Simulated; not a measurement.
## Forces in amorphous Si0.9Ge0.1 (122 atoms) up the ladder of functionals

What does exact exchange change in amorphous Si0.9Ge0.1 (122 atoms)?

Main program and level: unnamed code; Kohn-Sham DFT, PBE, PAW (set soft_2), plane waves.

In doubt: the hybrid run may have settled on a false gap or state (step 3), so the values of those runs are not to be relied on.

### Step 1. Set-up

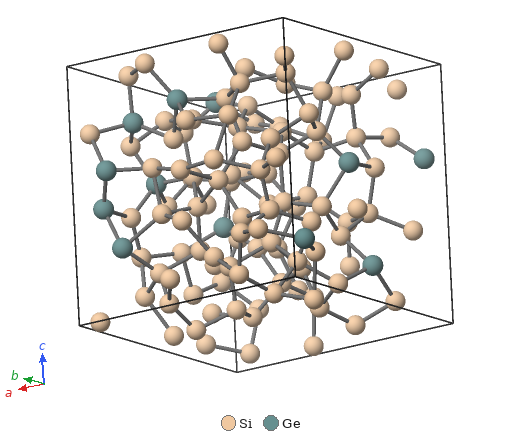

Start, viewed from a free direction; silicon light orange, germanium teal. Bonds to atoms that aren't drawn are left out. Some periodic images of atoms are drawn too.

The cell holds 122 atoms: 110 Si and 12 Ge. Its edges and angles: a = 13.617 Å, b = 13.617 Å, c = 13.617 Å, α = 90.0°, β = 90.0°, γ = 90.0°. 122 atoms (110 Si, 12 Ge) placed at random at 2.6 g/cm³, melted at 3500 K for 10 ps at fixed volume with the Tersoff potential (Tersoff, Phys. Rev. B 39, 5566 (1989)). Quenched from 3100 K to 500 K at 200 K/ps and fixed volume, annealed at 1200 K for 50 ps, held 5 ps.

What the set-up can't give: The quench rate of 200 K/ps far exceeds what a furnace or splat quench reaches, so expect more defects and frozen-in strain than in a real sample. The network of bonds at the start is that of the classical potential that made the cell, and needn't be the one that DFT or experiment would give. Only the Γ point is sampled, in a cell whose shortest periodic width is 14 Å.

### Step 2. Plane-wave single point

The first run fixes the reference, at a cutoff of 420 eV.

input.yaml

```yaml
crystal:
  lattice:
    - [13.6169, 0.0, 0.0]
    - [0.0, 13.6169, 0.0]
    - [0.0, 0.0, 13.6169]
  atoms:
    - { symbol: Si, position: [0.602, 0.54251, 0.06878] }
    - { symbol: Si, position: [0.97, 0.29914, 0.23991] }
    - { symbol: Si, position: [0.51134, 0.74648, 0.51514] }
    - { symbol: Si, position: [0.25599, 0.75685, 0.62712] }
    - { symbol: Si, position: [0.6681, 0.44258, 0.62138] }
    - { symbol: Si, position: [0.57047, 0.91002, 0.34031] }
    - { symbol: Si, position: [0.18108, 0.62588, 0.31438] }
    - { symbol: Si, position: [0.50468, 0.94757, 0.70916] }
    - { symbol: Si, position: [0.26598, 0.77107, 0.35026] }
    - { symbol: Si, position: [0.29352, 0.56964, 0.19327] }
    - { symbol: Si, position: [0.43104, 0.71811, 0.3605] }
    - { symbol: Si, position: [0.73495, 0.59528, 0.59759] }
    - { symbol: Si, position: [0.11549, 0.0661, 0.36804] }
    - { symbol: Si, position: [0.64997, 0.8935, 0.13296] }
    - { symbol: Si, position: [0.72329, 0.87013, 0.57977] }
    - { symbol: Si, position: [0.96108, 0.68755, 0.46491] }
    - { symbol: Si, position: [0.42999, 0.53914, 0.29668] }
    - { symbol: Si, position: [0.29878, 0.20879, 0.01199] }
    - { symbol: Si, position: [0.41578, 0.37175, 0.22454] }
    - { symbol: Si, position: [0.1595, 0.2317, 0.58953] }
    - { symbol: Si, position: [0.00081, 0.57791, 0.33889] }
    - { symbol: Si, position: [0.4807, 0.71827, 0.83022] }
    - { symbol: Si, position: [0.72925, 0.59132, 0.81797] }
    - { symbol: Si, position: [0.71161, 0.74186, 0.71238] }
    - { symbol: Si, position: [0.19512, 0.01428, 0.93644] }
    - { symbol: Si, position: [0.97269, 0.65328, 0.74904] }
    - { symbol: Si, position: [0.42254, 0.24465, 0.69825] }
    - { symbol: Si, position: [0.8925, 0.06093, 0.04102] }
    - { symbol: Si, position: [0.96571, 0.61587, 0.17386] }
    - { symbol: Si, position: [0.41567, 0.09075, 0.93907] }
    - { symbol: Si, position: [0.32989, 0.91792, 0.70204] }
    - { symbol: Si, position: [0.55618, 0.92364, 0.53237] }
    [... 84 atom lines left out ...]
    - { symbol: Ge, position: [0.83254, 0.28813, 0.95776] }
    - { symbol: Ge, position: [0.95548, 0.87013, 0.46438] }
    - { symbol: Ge, position: [0.8613, 0.9737, 0.57651] }
    - { symbol: Ge, position: [0.03975, 0.87406, 0.17787] }
    - { symbol: Ge, position: [0.81477, 0.30053, 0.46971] }
    - { symbol: Ge, position: [0.14591, 0.2937, 0.19834] }
kpoints:
  mp_grid: { grid: [1, 1, 1] }
hamiltonian:
  xc: pbe
scf:
  occupations: { method: fermi_dirac, width: 0.05 }
output:
  forces: true
  stress: true
  populations: true
  dos:
    method: { smearing: { sigma: 0.08 } }
    de: 0.1
    projected: { site_lists: { Ge: [Ge], Si: [Si] } }
  eigenvalues: true
  write_density: true
  write_potential: true
  volumetric_format: npy
```

Started as:

```sh
$ dft run input.yaml --threads 8 --pin off --max-ram 15872MiB --backend cpu --events-out ev --progress --plain --runs-dir out
```

Numbers of over 12 decimals in the logs are rounded to 6 here.

What it wrote:

```text
Engine: dft, aarch64-unknown-linux-gnu
Pseudopotentials: kind: paw
Pseudopotential: Si, paw, valence charge 4, recommended cutoff 420 eV (normal), Si.paw
Pseudopotential: Ge, paw, valence charge 14, recommended cutoff 420 eV (normal), Ge.paw
[... 5 lines on functional and potentials left out ...]
Crystal: 122 atoms, lattice volume = 2524.845 Å³
Basis set: ecut = 420 eV, 49317 PW (Γ), exchange–correlation on 192×192×192 points (8 copies of the dense FFT grid, shifted against one another)
Bands: 426, of which v1, the nominal top of the filled ones, is band 304 counted from 1 (303 counted from 0)
Symmetry: 1 space group operations
Space group: P1 (ITA 1), of the structure as read, at distance tolerance 1.4e-4 Å
k-points: 1
[... 5 lines on functional and potentials left out ...]
Initial density: superposition of atomic densities (neutral atoms: chi_scale 0, normalization atom), corrected by the library's trained network
Initial wavefunctions: pseudopotential atomic-orbital guess
Functional: x = pbe(κ = 0.804, μ = 0.219515), c = pbe(β = 0.066725)
SCF iter   1: F=—  HF=-121438.026819 eV  |F-HF|=—  |Δ(HF+E_count)|=         —  Δρ=3.58e-3  dr2=1.39e0  ethr=1.77e-3  ⟨swp⟩=6.0  Hψ=1872  notcnv=0  defer=47
preconditioner: auto → Kerker (q_TF=auto, 2.152 Å⁻¹)  [metal: Δε(μ)=0.050 eV  Ē_g=7.467 eV  σ=0.050 eV  W_gap=0.24  n_scr=436 (ndim 8)  ℏωp=16.3 eV  f_vac=0.003  D(μ)=40.64/eV (n_scr^D=202)]
SCF iter   2: F=—  HF=-121437.914018 eV  |F-HF|=—  |Δ(HF+E_count)|=   1.13e-1  Δρ=2.01e-3  dr2=4.16e-1  ethr=2.29e-4  ⟨swp⟩=1.0  Hψ=490  notcnv=0  defer=71
SCF iter   3: F=—  HF=-121437.871573 eV  |F-HF|=—  |Δ(HF+E_count)|=   4.24e-2  Δρ=4.72e-4  dr2=1.73e-2  ethr=6.84e-5  ⟨swp⟩=3.0  Hψ=670  notcnv=0  defer=71
SCF iter   4: F=—  HF=-121437.870866 eV  |F-HF|=—  |Δ(HF+E_count)|=   7.06e-4  Δρ=2.48e-4  dr2=4.90e-3  ethr=2.84e-6  ⟨swp⟩=2.0  Hψ=653  notcnv=0  defer=71
SCF iter   5: F=—  HF=-121437.869992 eV  |F-HF|=—  |Δ(HF+E_count)|=   8.74e-4  Δρ=1.10e-4  dr2=1.33e-3  ethr=8.06e-7  ⟨swp⟩=3.0  Hψ=656  notcnv=0  defer=71
SCF iter   6: F=—  HF=-121437.870119 eV  |F-HF|=—  |Δ(HF+E_count)|=   1.27e-4  Δρ=4.21e-5  dr2=1.69e-4  ethr=2.19e-7  ⟨swp⟩=2.0  Hψ=649  notcnv=0  defer=71
SCF iter   7: F=—  HF=-121437.870066 eV  |F-HF|=—  |Δ(HF+E_count)|=   5.35e-5  Δρ=1.72e-5  dr2=3.30e-5  ethr=2.79e-8  ⟨swp⟩=2.0  Hψ=649  notcnv=0  defer=71
SCF iter   8: F=—  HF=-121437.869751 eV  |F-HF|=—  |Δ(HF+E_count)|=   3.15e-4  Δρ=8.05e-6  dr2=6.04e-6  ethr=5.44e-9  ⟨swp⟩=2.0  Hψ=732  notcnv=0  defer=77
SCF iter   9: F=—  HF=-121437.869753 eV  |F-HF|=—  |Δ(HF+E_count)|=   1.88e-6  Δρ=4.83e-6  dr2=1.40e-6  ethr=9.93e-10  ⟨swp⟩=2.0  Hψ=655  notcnv=0  defer=77
SCF iter  10: F=—  HF=-121437.869753 eV  |F-HF|=—  |Δ(HF+E_count)|=   1.93e-7  Δρ=2.04e-6  dr2=3.22e-7  ethr=2.30e-10  ⟨swp⟩=2.0  Hψ=654  notcnv=0  defer=77
SCF iter  11: F=-121437.869753 eV  HF=-121437.869753 eV  |F-HF|=1.23e-8  |Δ(HF+E_count)|=   8.14e-8  Δρ=7.72e-7  dr2=7.58e-8  ethr=1.64e-11  ⟨swp⟩=18.0  Hψ=3543  notcnv=0
SCF 1 converged in 11 iterations: F = -121437.869753 eV  dr2 = 7.58e-8
  greatest PAW one-centre occupation: 0.998 electrons in one spin orbital (limit 2), on the Ge atom at site 120 (counted from 0), in its partial waves of l = 2
SCF converged after 11 iterations
Free energy (F): -121437.869753 eV
Harris-Foulkes:  -121437.869753 eV  (|F-HF|=1.23e-8)
Internal energy: -121437.521316 eV  (E = F + TS)
E sigma→0 (E₀):  -121437.695535 eV
Entropy (-TS):   -0.348436 eV (-2.856 meV/atom)
Fermi energy:    6.479119 eV
--- Per-component energies (eV) ---
  E_band       = -1553.671882
  E_kinetic    = 5690.736245
  E_local      = -45647.295334  (includes V_loc(G=0)·N_el)
  E_nonlocal   = 7846.555465
  E_hartree    = 20209.117040
  E_xc         = -6946.322216
  E_vxc        = -5874.387566  (∫ρ·V_xc dr)
  E_paw        = -80609.971188  (= ΣΔE_a)
  E_vpaw       = -3987.523176  (= ΣTr[D̂ρ^β])
  E_aug_tail   = 0.004350  (compensation charges beyond the density's cutoff)
  E_ewald      = -21980.345677
  E_smearing   = -0.348436  (= −TS)
  E_closure    = -0.000000  (closes the sum)
  Σ components = -121437.869753   (vs F -121437.869753, Δ=0.00e0)
--- Forces (eV/Å), atoms counted from 1 ---
  atom   1  Si    -0.53927059    -0.51407860    -0.46290895
  atom   2  Si    -0.02274145    -1.03029504    -0.56814112
  atom   3  Si     0.72930566    -0.17458947    -0.78905009
  atom   4  Si     0.72692324     0.61037545     0.58278694
  atom   5  Si    -0.94336533    -0.91253554     0.45394575
  atom   6  Si     0.03470923     0.10578506    -0.25781491
  atom   7  Si    -0.54003081     0.03427119    -0.46737259
  atom   8  Si     0.17931361    -0.10060922    -0.02466908
  atom   9  Si     0.43440051    -0.48197273    -1.06214678
  atom  10  Si    -0.53507062    -0.16130111     0.59083424
  atom  11  Si     0.06568378     0.06353289     0.15257016
  atom  12  Si    -0.31827819     1.31757328    -0.39609845
  atom  13  Si    -0.18936390     0.77433908    -0.50842538
  atom  14  Si    -0.08572137    -0.64645426    -0.27746019
[...]
atom 121  Ge     0.19314494     0.06081746    -0.68652867
  atom 122  Ge     0.01421093     0.51936583    -0.13000970
  max |Σ_I F_I| component: 1.34e-5 eV/Å
--- Stress (GPa, compression-positive) ---
       -0.058320      -0.529995      -0.183418
       -0.529995      -0.790239       0.363130
       -0.183418       0.363130      -1.498666
  P = ⅓ Tr σ = -0.7824 GPa (-7.824 kbar)
--- Band table (eV) ---
  k-point 0: bands = ["-18.4392", "-18.4023", "-18.3697", "-18.3618", [... 410 levels ...], "10.0764", "10.1270", "10.1590", "10.1890", "10.2189", "10.2552", "10.2676", "10.3021", "10.3194", "10.3429", "10.3645", "10.3996"]
--- Löwdin populations: 122 sites ---
  site symbol       q [e]
     0     Si      3.9608
     1     Si      3.9748
     2     Si      3.9580
[...]
121     Ge     14.0192
  spilling = 0.009304 (of n_electrons = 608.000000)
```

Elapsed: 31 s, on 8 threads of Arm Neoverse V1, shared host; peak memory 3.2 GiB.

In the SCF lines HF is the Harris–Foulkes energy and dr2 the Hartree energy of the density residual, in eV; the loop may stop once dr2 is under the threshold and the program's other checks hold. Hψ counts applications of the Hamiltonian.

Numbers from this run:

```yaml
free_energy: -121437.8698 eV
free_energy_per_atom: -995.3924 eV/atom
scf_cycles: 11
pressure: -0.7824 GPa
r_m_s_force_component: 0.533 eV/Å
longest_force: 2.169 eV/Å
fermi_energy: 6.479 eV
levels_partly_filled_by_over_2_per_cent: 7
spilling_of_the_projection: 0.009304
```

The r.m.s. force component of 0.53 eV/Å and the pressure of -0.78 GPa set the scale for the differences below.

### Step 3. Functional HSE06

HSE06 mixes in a quarter of exact exchange at short range, which counters self-interaction, at a higher cost.

This step: Kohn-Sham DFT, HSE06, PAW (set soft_2), plane waves.

Changes to input.yaml since step 2:

```diff
@@ -10,3 +10,3 @@
 hamiltonian:
-  xc: pbe
+  xc: hse06
 scf:
@@ -22,4 +22 @@
   eigenvalues: true
-  write_density: true
-  write_potential: true
-  volumetric_format: npy
```

What it wrote:

```text
Warning: output.stress: scf.convergence.dr2_threshold = 1e-7 eV (the SCF's general default) is looser than the 1.6e-9 eV advised for a printed stress (1e-10 eV for each atom of the cell: 122, of which 16 are counted). What an SCF threshold leaves in a stress goes as its square root, and in the free energy as the threshold itself, and one threshold admits the most on a small cell: [...]
Warning: output.stress: scf.exx.energy_threshold = 1e-6 eV is looser than the 1.6e-7 eV advised for a stress under a hybrid functional (1e-8 eV for each atom of the cell: 122, of which 16 are counted). Every SCF of the exchange loop can meet its threshold on dr2 while the loop round them stops early: [...]
[...]
Crystal: 122 atoms, lattice volume = 2524.845 Å³
Basis set: ecut = 420 eV, 49317 PW (Γ), exchange–correlation on 192×192×192 points (8 copies of the dense FFT grid, shifted against one another)
Bands: 426, of which v1, the nominal top of the filled ones, is band 304 counted from 1 (303 counted from 0)
Symmetry: 1 space group operations
[...]
k-points: 1
[...]
SCF iter   1: F=—  HF=-121437.731451 eV  |F-HF|=—  |Δ(HF+E_count)|=         —  Δρ=3.59e-3  dr2=1.38e0  ethr=1.77e-3  ⟨swp⟩=18.0  Hψ=2566  notcnv=0
[...]
SCF iter  14: F=—  HF=-121437.629638 eV  |F-HF|=—  |Δ(HF+E_count)|=  4.66e-10  Δρ=1.21e-7  dr2=1.05e-9  ethr=3.11e-12 (applied; sched 1.00e-12)  ⟨swp⟩=4.0  Hψ=760  notcnv=0
SCF iter  15: F=-121437.629638 eV  HF=-121437.629638 eV  |F-HF|=0.00e0  |Δ(HF+E_count)|=  3.06e-10  Δρ=4.28e-8  dr2=2.14e-10  ethr=3.04e-12 (applied; sched 1.00e-12)  ⟨swp⟩=3.0  Hψ=744  notcnv=0
SCF 1 converged in 15 iterations: F = -121437.629638 eV  dr2 = 2.14e-10
[...]
the semilocal start has a gap of 0.028 eV: under exact exchange another state, often on complex orbitals, can lie lower than the one that it leads to. A single point with scf.lower_state_search: full and scf.eigensolver.gamma_real: false can look for it
[...]
Exchange kernel: α = 0.2500, screened, ω = 0.2079 Å⁻¹, Wigner–Seitz truncation, v(0) = 1011.8487 eV·Å³, q-mesh 1×1×1, nearest image of the exchange supercell L = 13.62 Å, pair-density grid 60×60×60, without the augmentation charges, whose exchange is taken in its separable form (sized by the pseudopotential files, [...]
Frozen-core exchange: fock
iter 1 solved again at ethr=6.61e-5 eV; its pass at ethr=1.00e-1 eV (dr2=4.02e-1 eV) is discarded
SCF iter   1: F=—  HF=-121493.371549 eV  |F-HF|=—  |Δ(HF+E_count)|=         —  Δρ=5.01e-3  dr2=5.31e-1  ethr=6.61e-5  ⟨swp⟩=5.0  Hψ=2403  notcnv=0
[...]
SCF iter   6: F=—  HF=-121493.379950 eV  |F-HF|=—  |Δ(HF+E_count)|=   3.36e-5  Δρ=7.21e-5  dr2=2.83e-4  ethr=3.73e-7  ⟨swp⟩=3.0  Hψ=844  notcnv=0
SCF iter   7: F=-121493.379765 eV  HF=-121493.379848 eV  |F-HF|=8.23e-5  |Δ(HF+E_count)|=   1.03e-4  Δρ=2.69e-5  dr2=9.85e-5  ethr=4.39e-8  ⟨swp⟩=6.0  Hψ=1098  notcnv=0
SCF 2 stopped early in 7 iterations: F = -121493.379765 eV  dr2 = 9.85e-5
  Residual-converged pass: ⟨swp⟩=5.0  Hψ=1281  notcnv=0  max |occ|·‖R‖ = 5.8e-6 eV (tolerance 6.7e-6 eV)  dr2=9.97e-5  dr2_onsite=5.58e-6  max |Δocc| = 4.5e-9
hybrid outer 1: dexx = +3.058e-1 eV, tail = 4.37e-4 eV
[...]
Frozen-core exchange: fock
SCF iter   1: F=—  HF=-121493.379746 eV  |F-HF|=—  |Δ(HF+E_count)|=         —  Δρ=2.31e-5  dr2=3.46e-5  ethr=3.59e-7  ⟨swp⟩=13.0  Hψ=1218  notcnv=0
[...]
SCF iter   8: F=—  HF=-121493.379752 eV  |F-HF|=—  |Δ(HF+E_count)|=   2.34e-9  Δρ=3.00e-7  dr2=8.44e-9  ethr=7.64e-12  ⟨swp⟩=6.0  Hψ=991  notcnv=0  defer=13
SCF iter   9: F=-121493.379752 eV  HF=-121493.379752 eV  |F-HF|=1.47e-9  |Δ(HF+E_count)|=  9.17e-10  Δρ=1.63e-7  dr2=1.68e-9  ethr=2.31e-12 (applied; sched 1.33e-12)  ⟨swp⟩=6.0  Hψ=857  notcnv=0  defer=11
SCF 3 converged in 9 iterations: F = -121493.379752 eV  dr2 = 1.68e-9
[...]
hybrid outer 2: dexx = +8.418e-6 eV, tail = 4.63e-8 eV, Δε = 4.26e-3 eV (about 5.75e-5 eV left of the loop's levels), ΔF = 7.83e-3 eV/Å (tail 4.74e-4)
hybrid SCF converged: 2 outer / 16 inner (+15 warm-up), last move |dexx| = 8.42e-6 eV, tail = 4.63e-8 eV
Stability not checked: this state was not tested for a lower state beside it, because the functional holds exact exchange (a hybrid, or Hartree-Fock), whose exchange loop this test does not read (fock_operator; see scf.lower_state_search)
Free energy (F): -121493.379752 eV
Frozen-core exchange: fock
[...]
Internal energy: -121493.140742 eV  (E = F + TS)
E sigma→0 (E₀):  -121493.260247 eV
Entropy (-TS):   -0.239010 eV (-1.959 meV/atom)
Fermi energy:    6.459648 eV
[...]
Σ components = -121493.379752   (vs F -121493.379752, Δ=0.00e0)
--- Forces (eV/Å), atoms counted from 1 ---
  atom   1  Si    -0.50443984    -0.45796355    -0.47902621
  atom   2  Si     0.06592380    -1.18323769    -0.56128554
  atom   3  Si     0.84573619    -0.20332044    -0.88229186
  atom   4  Si     0.82072569     0.75302772     0.64739308
[...]
atom 122  Ge    -0.04971294     0.71557049    -0.12041922
  max |Σ_I F_I| component: 5.76e-4 eV/Å
--- Stress (GPa, compression-positive) ---
       -1.609968      -0.622241      -0.186531
       -0.622241      -2.442632       0.284655
       -0.186531       0.284655      -3.299701
  P = ⅓ Tr σ = -2.4508 GPa (-24.508 kbar)
--- Band table (eV) ---
[...]
--- Löwdin populations: 122 sites ---
  site symbol       q [e]
     0     Si      3.9598
     1     Si      3.9750
     2     Si      3.9507
[...]
121     Ge     14.0098
  spilling = 0.009346 (of n_electrons = 608.000000)
```

Wall time 8.7 min (8 threads); peak memory 9.2 GiB; 66 min of CPU time.

The program notes that the gap was narrow in the semilocal warm-up, the exchange threshold is loose for the stress and the SCF threshold is loose for the stress.

Forces differ from the reference by 87 meV/Å r.m.s., 16 % of their size; the pressure by -1.7 GPa. It took 8.7 min and 31 cycles; the reference's time can't be set against it, since the two runs asked for unlike analyses.

Read from the output:

| Quantity | Value |
| --- | --- |
| free energy | -121493.3798 eV |
| free energy per atom | -995.8474 eV/atom |
| SCF cycles | 31 |
| pressure | -2.451 GPa |
| r.m.s. force component | 0.5847 eV/Å |
| longest force | 2.329 eV/Å |
| Fermi energy | 6.46 eV |
| levels partly filled by over 2 per cent | 6 |
| spilling of the projection | 0.009346 |

Length of the force by element and coordination:

```csv
element,coordination,atoms,mean length of the force (eV/Å),spread,least,most
Ge,all,12,1.11,0.558,0.385,2.33
Ge,3,1,0.385,0,0.385,0.385
Ge,4,9,1.17,0.568,0.680,2.33
Ge,5,2,1.22,0.352,0.867,1.57
Si,all,110,0.903,0.389,0.0815,2.13
Si,3,1,0.515,0,0.515,0.515
Si,4,86,0.939,0.394,0.0815,2.13
Si,5,22,0.792,0.354,0.0909,1.53
Si,6,1,0.683,0,0.683,0.683
```

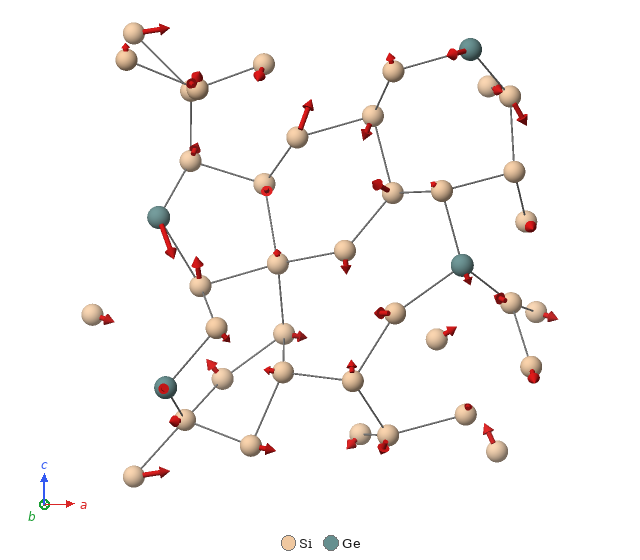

Forces as arrows; the longest in the cell is 2.33 eV/Å. Drawn is a slice 4 Å thick, seen along the normal of the ac plane. Bonds to atoms that aren't drawn are left out.

Löwdin charges by element and coordination (they lack the spilled electrons, 0.047 e an atom on average):

```
element  coordination  atoms  mean charge (e)  spread    least     most
     Ge           all     12          -0.0011   0.035  -0.0423   0.0732
     Ge             3      1           0.0271       0   0.0271   0.0271
     Ge             4      9          -0.0024   0.039  -0.0423   0.0732
     Ge             5      2          -0.0094   0.003  -0.0125  -0.0064
     Si           all    110           0.0518  0.0319  -0.0402    0.126
     Si             3      1           0.0098       0   0.0098   0.0098
     Si             4     86           0.0582  0.0299  -0.0306    0.126
     Si             5     22           0.0329   0.025  -0.0149   0.0855
     Si             6      1          -0.0402       0  -0.0402  -0.0402
```

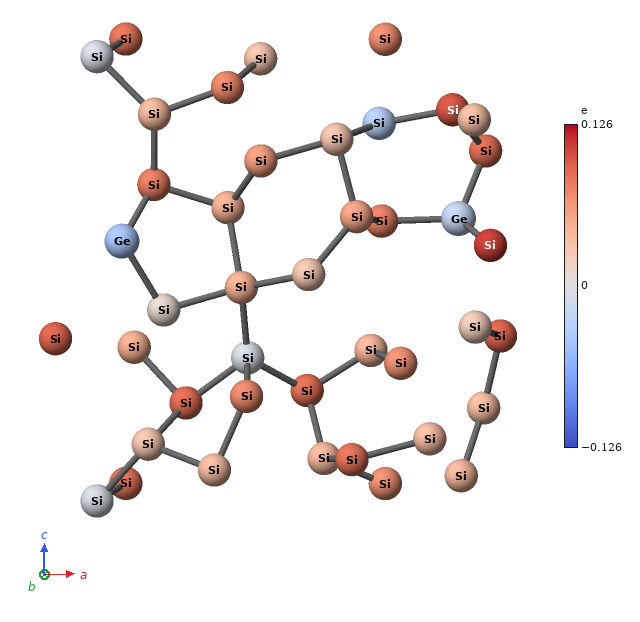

Atoms coloured by Löwdin charge. Drawn is a slice 5 Å thick, seen along the normal of the ac plane. Bonds to atoms that aren't drawn are left out.

Density of states as counts of states in windows of 1 eV (from the Fermi level), total and the larger projections:

```
from (eV)  to (eV)  total  Si p  Si s  Ge p
      -10       -9   31.3  11.3  17.0   1.3
       -9       -8   22.6   9.6  10.8   1.0
       -8       -7   31.1  14.5  13.4   1.4
       -7       -6   31.3  16.9  11.5   1.7
       -6       -5   32.0  22.3   6.6   2.2
       -5       -4   51.8  41.9   4.7   4.2
       -4       -3   57.2  47.0   4.2   4.9
       -3       -2   59.8  49.5   3.7   5.3
       -2       -1   44.8  36.2   2.9   4.3
       -1        0   25.9  19.0   3.3   2.1
        0        1   29.0  19.2   4.9   2.3
        1        2   46.7  26.8  10.4   3.0
        2        3   64.2  37.1  11.5   4.0
        3        4   73.2  41.6  10.0   4.4
```

The curve was stored every 0.10 eV, coarse against its broadening of 0.08 eV, so these counts are rough.

Between -26 and -10 eV lie 100 more states.

The stored curve holds about 487 of the 608 electrons; the rest, give or take the few that broadening carries across the Fermi level, lie in deeper levels below its range.

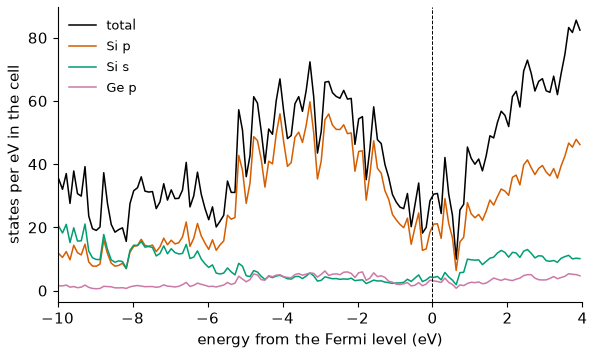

Total and projected density of states, with the broadening of the input.

The levels nearest the highest filled one (over half full), pooled over k-points and spins:

| level less the highest filled one (eV) | occupation |
| --- | --- |
| -0.389 | 2 |
| -0.316 | 2.00 |
| -0.304 | 2.00 |
| -0.151 | 1.96 |
| -0.0537 | 1.72 |
| 0 | 1.36 |
| 0.0756 | 0.636 |
| 0.152 | 0.183 |
| 0.169 | 0.135 |
| 0.301 | 0.01 |
| 0.372 | 0.002 |
| 0.378 | 0.002 |

(Part 1 of 3 ends here.)

[Logs are printed without paths, hosts, clocks, repeated set-up lines and the standing remarks that a program may print on its own settings, such as how far it seeks lower states.]

[Hosts, paths, dates, database ids (printed as entryN), source tags and the programs' standing remarks are cut or masked in the printed files.]
